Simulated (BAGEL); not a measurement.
# AlCl (aluminium monochloride): B3LYP/aug-cc-pVTZ (density fitting with qzvpp-jkfit)

What is the energy change on altering one bond length of AlCl (aluminium monochloride) at B3LYP/aug-cc-pVTZ (density fitting with qzvpp-jkfit)? 

Program for the calculation: BAGEL 1.2.2.

11 further runs of the same task are left out: 11 set aside as unsound or not needed.

**Experimental background.**

For the free AlCl molecule, ultraviolet absorption in laser-ablated gas cooled by helium puts the A¹Π(v′=0) ← X¹Σ⁺(v=0) Q branch of Al³⁵Cl, a peak of overlapping lines, at 38237.4877 ± 0.0005 cm⁻¹ [1]. Laser-induced fluorescence in a cryogenic buffer-gas beam used the same Q transitions, at a nominal wavelength of 261.5 nm [2]. A Dunham fit to the absorption data, which cover only the 0–0 and 1–1 bands, gives a minimum-to-minimum energy Tₑ of 38253.22 ± 0.02 cm⁻¹ [1]. The Q-branch peak lies about 16 cm⁻¹ below this, chiefly because the zero-point energy is smaller in the A state.

For the A state, the fit gives harmonic frequencies ωₑ of 452.54 ± 0.05 cm⁻¹ (Al³⁵Cl) and 447.19 ± 0.05 cm⁻¹ (Al³⁷Cl) [1]; anharmonicity puts the fundamentals about 11 cm⁻¹ lower. The rotational constants Bₑ are 0.24535 ± 0.00002 and 0.23958 ± 0.00002 cm⁻¹, respectively [1]. The equilibrium bond length is reported as 2.1220 Å [1], but Bₑ implies a bond about 0.002 Å longer, so the third decimal is doubtful.

For the a³Π₁ state, two experimental Tₑ values quoted from earlier work are 24593.84 and 24855.46 cm⁻¹ [1]. Their difference is close to the zero-point energy of the triplet state, so the higher value may refer to its v=0 level, counted from the ground-state minimum, rather than to its own minimum. The same two experiments give a³Π₁–a³Π₀ splittings of 65.84 and 62.36 cm⁻¹, and a³Π₂–a³Π₁ splittings of 64.16 and 64.29 cm⁻¹ [1]; the spread is thus much larger for the lower interval.

Sources

[1] "Spectroscopy on the $A^1\Pi \leftarrow X^1\Sigma^+$ Transition of Buffer-Gas Cooled AlCl" (2021, arXiv:2105.01211)
[2] "Low Duty Cycle Pulsed UV Technique for Spectroscopy of Aluminum Monochloride" (2024, arXiv:2406.03483)

The runs below aren't set against these values.

## 1. The system as given

AlCl has 2 atoms, charge 0, and is taken as a singlet. As SMILES, `[Al][Cl]`. The bond length is the measured one.

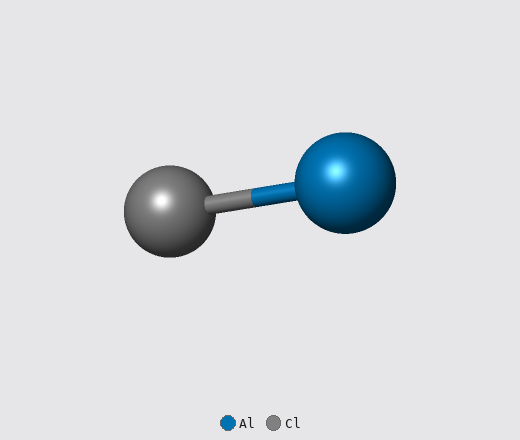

Viewed from a chosen angle; aluminium blue, chlorine grey.

## 2. The energy at B3LYP/aug-cc-pVTZ (density fitting with qzvpp-jkfit)

The input, dft.json:

```json
{ "bagel" : [

{
  "title" : "molecule",
  "basis" : "aug-cc-pvtz.json",
  "df_basis" : "qzvpp-jkfit",
  "angstrom" : true,
  "geometry" : [
    { "atom" : "Al", "xyz" : [       0.000000,       0.000000,       0.000000 ] },
    { "atom" : "Cl", "xyz" : [       0.000000,       0.000000,       2.130113 ] }
  ]
},

{ "title" : "ks", "xc_func" : "b3lyp" },

{ "title" : "print", "file" : "orbitals.molden", "orbitals" : true }

]}
```

The basis set aug-cc-pVTZ is read from a file made from the Basis Set Exchange's data (not shown).

Launch:

```sh
$ BAGEL_NUM_THREADS=1 BAGEL dft.json > dft.out
```

What it wrote:

```text
* using 1 threads per process

  ===============================================================
  ===============================================================

  *** Geometry ***

  { "atom" : "Al", "xyz" : [      0.000000,      0.000000,      0.000000 ] },
  { "atom" : "Cl", "xyz" : [      0.000000,      0.000000,      4.025330 ] },

  Number of auxiliary basis functions:      256

  Since a DF basis is specified, we compute 2- and 3-index integrals:
    o Being stored without compression. Storage requirement is 0.020 GB

  Number of basis functions:      100
  Number of electrons      :       30

    * METHOD: MOLECULE                             0.08

  *** Kohn-Sham DFT ***

    * Removing 1867 points whose weight is below 1.00e-10
    * Grid points: 27945

  === Nuclear Repulsion ===
    54.9023284483

       - DIIS with orbital gradients will be used.

  === KS iteration (b3lyp / aug-cc-pvtz.json) ===
      0       -673.79357902          0.09790861           0.11
      1       -685.09098174          0.13499259           0.10
      2       -693.72942524          0.07712459           0.09
      3       -699.04666629          0.07784692           0.09
      4       -702.60607474          0.01625817           0.09
      5       -702.58213229          0.01990766           0.09
      6       -702.68841698          0.01157482           0.09
      7       -702.74073101          0.00464850           0.09
      8       -702.75009910          0.00086753           0.09
      9       -702.75041952          0.00005036           0.09
     10       -702.75042150          0.00000690           0.09
     11       -702.75042153          0.00000220           0.09
     12       -702.75042153          0.00000049           0.09
     13       -702.75042153          0.00000007           0.09
     14       -702.75042153          0.00000002           0.09
     15       -702.75042153          0.00000000           0.09
    * SCF iteration converged.

    * Permanent dipole moment:
           (    0.000000,     0.000000,     0.626158) a.u.

    * METHOD: KS                                   1.58

    * METHOD: PRINT                                0.02

  ===============================================================
```

It took 1.9 s on 1 thread of Arm Neoverse V2, shared host; peak memory 0.17 GiB.

## 3. The distorted shape, same level

The input, job.json:

```json
{ "bagel": [

{
  "title": "molecule",
  "basis": "aug-cc-pvtz.json",
  "df_basis": "qzvpp-jkfit",
  "angstrom": true,
  "geometry": [
    { "atom": "Al", "xyz": [    0.000000,    0.000000,   -1.065087 ] },
    { "atom": "Cl", "xyz": [    0.000000,    0.000000,    2.130113 ] }
  ]
},
{ "title": "ks", "xc_func": "b3lyp" },
{ "title": "print", "file": "orbitals.molden", "orbitals": true }

]}
```

The basis set aug-cc-pVTZ is read from a file made from the Basis Set Exchange's data (not shown).

Launch:

```sh
$ BAGEL_NUM_THREADS=1 BAGEL job.json > job.out
```

What it wrote:

```text
* using 1 threads per process

  ===============================================================
  ===============================================================

  *** Geometry ***

  { "atom" : "Al", "xyz" : [      0.000000,      0.000000,     -2.012723 ] },
  { "atom" : "Cl", "xyz" : [      0.000000,      0.000000,      4.025330 ] },

  Number of auxiliary basis functions:      256

  Since a DF basis is specified, we compute 2- and 3-index integrals:
    o Being stored without compression. Storage requirement is 0.020 GB

  Number of basis functions:      100
  Number of electrons      :       30

    * METHOD: MOLECULE                             0.08

  *** Kohn-Sham DFT ***

    * Removing 1328 points whose weight is below 1.00e-10
    * Grid points: 28484

  === Nuclear Repulsion ===
    36.6012029163

       - DIIS with orbital gradients will be used.

  === KS iteration (b3lyp / aug-cc-pvtz.json) ===
      0       -673.49361249          0.08511879           0.12
      1       -684.34964709          0.11926871           0.10
      2       -625.17777790          0.14135834           0.09
      3       -688.21519620          0.07159063           0.09
      4       -699.92134877          0.03732856           0.09
      5       -702.43383057          0.02139282           0.10
      6       -702.62433907          0.00909218           0.09
      7       -702.63773229          0.00714808           0.09
      8       -702.66640437          0.00452017           0.09
      9       -702.67115221          0.00389981           0.09
     10       -702.68272070          0.00023030           0.09
     11       -702.68276691          0.00002470           0.09
     12       -702.68276728          0.00000759           0.09
     13       -702.68276733          0.00000080           0.09
     14       -702.68276733          0.00000025           0.09
     15       -702.68276733          0.00000013           0.10
     16       -702.68276733          0.00000008           0.09
     17       -702.68276733          0.00000000           0.10
    * SCF iteration converged.

    * Permanent dipole moment:
           (    0.000000,     0.000000,     3.345801) a.u.

    * METHOD: KS                                   1.81

    * METHOD: PRINT                                0.02

  ===============================================================
```

It took 2.1 s on 1 thread of Arm Neoverse V2, shared host; peak memory 0.17 GiB.

## 4. Results

At B3LYP/aug-cc-pVTZ (density fitting with qzvpp-jkfit):

| quantity | value |
| --- | --- |
| first shape: total energy | -702.75042 Eh |
| first shape: dipole moment | 1.59 D |
| first shape: HOMO energy | -6.84 eV |
| first shape: LUMO energy | -1.84 eV |
| first shape: HOMO–LUMO gap | 5.00 eV |
| distorted shape: total energy | -702.68277 Eh |
| distorted shape: dipole moment | 8.50 D |
| distorted shape: HOMO energy | -6.48 eV |
| distorted shape: LUMO energy | -3.29 eV |
| distorted shape: HOMO–LUMO gap | 3.19 eV |
| energy change with the Al1–Cl2 bond stretched from 2.130 to 3.195 Å | 1.841 eV |

In words: With the Al1–Cl2 bond stretched from 2.130 to 3.195 Å the energy rises by 1.84 eV (178 kJ/mol). The first shape isn't relaxed at this level, so the change isn't measured from a minimum.
